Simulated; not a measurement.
# FGaH6O2Si2: one molecule under many settings, part 2 of 2

Gaussian basis; the settings change from run to run. Earlier steps stand in the parts before.

### 9 wB97X-V/ANO-RCC-VTZP

This run has charge +1, multiplicity 2, restricted open-shell orbitals, finite nuclei, the search for lower states set to light.

in.yaml reads:

```yaml
crystal:
  periodic: [false, false, false]
  atoms:
    - {symbol: F, position_ang: [-1.802212, 1.991783, 2.282376]}
    - {symbol: Ga, position_ang: [-0.917979, 1.013416, 1.161361]}
    - {symbol: O, position_ang: [-0.972647, -0.726797, 1.372559]}
    - {symbol: Si, position_ang: [-0.436585, -2.070559, 0.600946]}
    - {symbol: O, position_ang: [-0.025973, 1.827606, -0.110344]}
    - {symbol: Si, position_ang: [1.007038, 1.440114, -1.323250]}
    - {symbol: H, position_ang: [0.928294, -2.423315, 1.071592]}
    - {symbol: H, position_ang: [-1.369436, -3.185257, 0.897674]}
    - {symbol: H, position_ang: [-0.389910, -1.846440, -0.871013]}
    - {symbol: H, position_ang: [1.875917, 2.612438, -1.590491]}
    - {symbol: H, position_ang: [1.854488, 0.277044, -0.938607]}
    - {symbol: H, position_ang: [0.249016, 1.089976, -2.552814]}
basis:
  gaussian: {orbitals: ANO-RCC-VTZP, nuclear_model: gaussian}
total_charge: 1
magnetization: {spin_polarized: false, initial_magnetization: 1}
hamiltonian: {xc: {name: wB97X-V}}
scf: {lower_state_search: light}
output: {forces: true}
```

Launch:

```console
$ dft run in.yaml --threads 4 --pin off --events-out ev --progress --plain --max-ram 11315MiB
```

Output:

```text
Functional definition: wB97X-V
  name "wB97X-V"
  cite "Mardirossian & Head-Gordon, Phys. Chem. Chem. Phys. 16, 9904 (2014) doi:10.1039/C3CP54374A"
  cite "Becke, J. Chem. Phys. 107, 8554 (1997) doi:10.1063/1.475007"
  cite "Vydrov & Van Voorhis, J. Chem. Phys. 133, 244103 (2010) doi:10.1063/1.3521275"
  parameter omega = 0.3/bohr
  parameter cx = 0.167
  parameter cx1 = 0.603
  parameter cx2 = 1.194
  parameter css0 = 0.556
  parameter css1 = -0.257
  parameter cos0 = 1.219
  parameter cos1 = -1.850
  parameter b = 6.0
  parameter c = 0.01
  exchange = spin_sum(e_x_unif_sr(omega)*poly(b97_u_x, 1 - cx, cx1, cx2)) + cx*exact_x_sr(omega) + exact_x_lr(omega)
  correlation = spin_sum(e_c_pw_same_spin*poly(b97_u_same, css0, css1))
      + integral(e_c_pw_opposite_spin*poly(b97_u_opposite, cos0, cos1)) + vv10(b, c)
2174 factors; their error is unknown
545 factors; integrals over basis functions are off by at most 5.9e-6 eV
mean field evaluation 1: about -75567.8388 eV, gradient 1.0e2 eV
mean field evaluation 2: about -75547.6408 eV, gradient 1.5e2 eV
mean field evaluation 4: about -75585.3544 eV, gradient 9.9e0 eV
mean field evaluation 8: about -75585.5191 eV, gradient 6.2e-1 eV
mean field evaluation 16: about -75585.8192 eV, gradient 1.4e-2 eV
mean field evaluation 32: about -75585.8192 eV, gradient 2.5e-5 eV
mean field evaluation 64: about -75583.9403 eV, gradient 6.0e0 eV
mean field -75585.81923312 eV, -2777.7276229088 hartree, gradient 8.6e-6 eV, S^2 0.750000; 8 other end points of the search recorded, 0 dependent functions left out
the calculation of the forces begins
reference -75585.81922982 eV, -2777.7276227873 hartree; 45, 44 occupied and 240, 241 virtual orbitals, 2174 factors
Total energy: -75585.81922982 eV, -2777.7276227873 hartree
Relativity: scalar
Atom 0 at    -1.802212     1.991783     2.282376 Å, force     0.449002    -0.489301    -0.569307 eV/Å
Atom 1 at    -0.917979     1.013416     1.161361 Å, force    -1.122682     1.190211     1.443125 eV/Å
Atom 2 at    -0.972647    -0.726797     1.372559 Å, force     0.040946     0.241588    -0.535918 eV/Å
Atom 3 at    -0.436585    -2.070559     0.600946 Å, force     1.113791    -0.978471     0.641888 eV/Å
Atom 4 at    -0.025973     1.827606    -0.110344 Å, force     0.222394    -0.437284     0.159376 eV/Å
Atom 5 at     1.007038     1.440114    -1.323250 Å, force    -0.401013    -0.049573    -1.460733 eV/Å
Atom 6 at     0.928294    -2.423315     1.071592 Å, force    -0.190098     0.149864    -0.050949 eV/Å
Atom 7 at    -1.369436    -3.185257     0.897674 Å, force    -0.342286     0.016849    -0.116048 eV/Å
Atom 8 at    -0.389910    -1.846440    -0.871013 Å, force    -0.223517     0.310316    -0.392809 eV/Å
Atom 9 at     1.875917     2.612438    -1.590491 Å, force     0.237896     0.172068     0.231765 eV/Å
Atom 10 at     1.854488     0.277044    -0.938607 Å, force     0.192226    -0.196733     0.429456 eV/Å
Atom 11 at     0.249016     1.089976    -2.552814 Å, force     0.023341     0.070465     0.220153 eV/Å
Dipole moment:     0.683738    -0.710198    -0.868523 e Å
```

It took 2.3 min on 4 threads of Intel Xeon Platinum 8488C, shared host; peak memory 3.5 GiB.

Largest force 2.182 eV/Å.

### 10 B2GP-PLYP/ANO-RCC-VTZP

Options: high accuracy.

Edit in.yaml of step 9 so:

```diff
@@ -16,7 +16,5 @@
 basis:
-  gaussian: {orbitals: ANO-RCC-VTZP, nuclear_model: gaussian}
-total_charge: 1
-magnetization: {spin_polarized: false, initial_magnetization: 1}
-hamiltonian: {xc: {name: wB97X-V}}
-scf: {lower_state_search: light}
+  gaussian: {orbitals: ANO-RCC-VTZP}
+hamiltonian: {xc: {name: B2GP-PLYP}}
+accuracy: high
 output: {forces: true}
```

Launched as before.

Output:

```text
Functional definition: B2GP-PLYP
  name "B2GP-PLYP"
  cite "Karton, Tarnopolsky, Lamère, Schatz & Martin, J. Phys. Chem. A 112, 12868 (2008) doi:10.1021/jp801805p"
  cite "Becke, Phys. Rev. A 38, 3098 (1988) doi:10.1103/PhysRevA.38.3098"
  cite "Lee, Yang & Parr, Phys. Rev. B 37, 785 (1988) doi:10.1103/PhysRevB.37.785"
  parameter a = 0.65
  parameter c = 0.36
  exchange = (1 - a)*b88_x + a*exact_x
  correlation = (1 - c)*lyp_c + c*(mp2_os + mp2_ss)
5449 factors; integrals over basis functions are off by at most 4.4e-9 eV
mean field evaluation 1: about -75556.4876 eV, gradient 7.1e1 eV
mean field evaluation 2: about -75556.8813 eV, gradient 7.1e1 eV
mean field evaluation 4: about -75564.7143 eV, gradient 5.9e0 eV
mean field evaluation 8: about -75564.7889 eV, gradient 6.3e-1 eV
mean field evaluation 16: about -75564.7895 eV, gradient 2.1e-4 eV
mean field -75564.78954308 eV, -2776.9547960540 hartree, gradient 5.5e-8 eV, S^2 0.000000; 0 other end points of the search recorded, 0 dependent functions left out
22 core orbitals not correlated: weight in the atoms' cores, before any rotation towards them, 1.000 or more for the frozen orbitals, at most 0.000 for the correlated occupied ones
reference -75564.78957039 eV, -2776.9547970579 hartree; 23, 23 occupied and 240, 240 virtual orbitals, 5449 factors
second order -45.00111936 eV of doubles, -0.00000000 eV of singles
the calculation of the forces begins
Total energy: -75580.98997336 eV, -2777.5501508861 hartree
Relativity: scalar
Atom 0 at    -1.802212     1.991783     2.282376 Å, force     0.102181    -0.113445    -0.130333 eV/Å
Atom 1 at    -0.917979     1.013416     1.161361 Å, force     0.006153    -0.005238    -0.005864 eV/Å
Atom 2 at    -0.972647    -0.726797     1.372559 Å, force    -0.062911     0.428452     0.070999 eV/Å
Atom 3 at    -0.436585    -2.070559     0.600946 Å, force     0.134527    -0.430875    -0.193666 eV/Å
Atom 4 at    -0.025973     1.827606    -0.110344 Å, force    -0.266059    -0.066473     0.343948 eV/Å
Atom 5 at     1.007038     1.440114    -1.323250 Å, force     0.314273    -0.063291    -0.372477 eV/Å
Atom 6 at     0.928294    -2.423315     1.071592 Å, force    -0.191229     0.056196    -0.059098 eV/Å
Atom 7 at    -1.369436    -3.185257     0.897674 Å, force     0.129013     0.168526    -0.037543 eV/Å
Atom 8 at    -0.389910    -1.846440    -0.871013 Å, force    -0.009145    -0.018041     0.203553 eV/Å
Atom 9 at     1.875917     2.612438    -1.590491 Å, force    -0.131030    -0.164360     0.046555 eV/Å
Atom 10 at     1.854488     0.277044    -0.938607 Å, force    -0.123584     0.156990    -0.042162 eV/Å
Atom 11 at     0.249016     1.089976    -2.552814 Å, force     0.097812     0.051561     0.176087 eV/Å
Dipole moment:     0.208943    -0.231973    -0.265447 e Å
```

Run time: 7.4 min. Hardware: 4 threads of Intel Xeon Platinum 8488C, shared host; peak memory 3.9 GiB.

Largest force 0.491 eV/Å, dipole 1.97 D.

### 11 All runs side by side

```
                 level  charge  multiplicity  geometry  functions  energy (eV)     time
   LC-wPBE/aug-cc-pVDZ       0             1   relaxed        213   -75030.126    4.5 s
     B2GP-PLYP/pcseg-2       0             1   relaxed        285   -75022.542      7 s
          wB97/cc-pVDZ       0             1   relaxed        135   -75047.564    1.4 s
      rPW86-PBE/STO-3G       0             1   relaxed         57   -74197.038    2.2 s
      CAM-B3LYP/6-31G*       0             1   relaxed        130   -75039.108    2.4 s
   r2SCAN/x2c-TZVPPall       0             1   relaxed        309   -75600.837    5.5 s
   PBE-QIDH/def2-TZVPD       0             1   relaxed        314   -75015.218      9 s
  wB97X-V/ANO-RCC-VTZP       1             2   relaxed        285   -75585.819  2.3 min
B2GP-PLYP/ANO-RCC-VTZP       0             1   relaxed        285   -75580.990  7.4 min
```

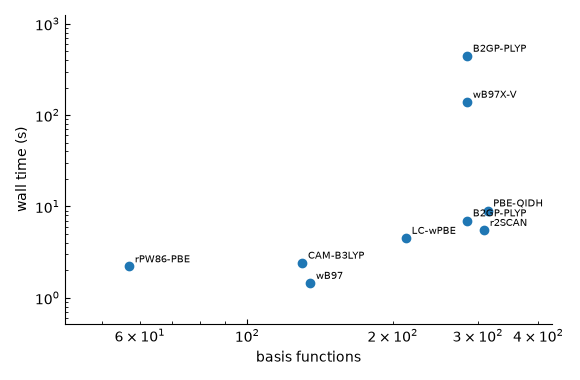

Wall time against the number of basis functions (shared host).

### 12 Results

The summary covers parts 1 to 2.

| quantity | value |
| --- | --- |
| runs | 9 |
| quickest | wB97/cc-pVDZ, 1.4 s |
| slowest | B2GP-PLYP/ANO-RCC-VTZP, 7.4 min |
| spread of total energies, same state and geometry | 1403.8 eV |
| dipole, same state and geometry | 1.09 to 2.04 D |

Run time spans a factor of 307, from wB97/cc-pVDZ to B2GP-PLYP/ANO-RCC-VTZP. The jobs differ in tasks and options as well as level. The totals spread over 1404 eV; they can't be compared across methods or bases. Some of these runs are scalar-relativistic and others not, which shifts the totals of all-electron atoms past neon by several eV an atom and more; core potentials, where a basis has them, take the core out of the total altogether. At the PBE0-D4/def2-TZVP geometry and in the same state, the sound runs without point charges leave forces up to 5.52 eV/Å (rPW86-PBE/STO-3G). At that geometry and state the dipole changes by 88 % between the lowest and highest value.
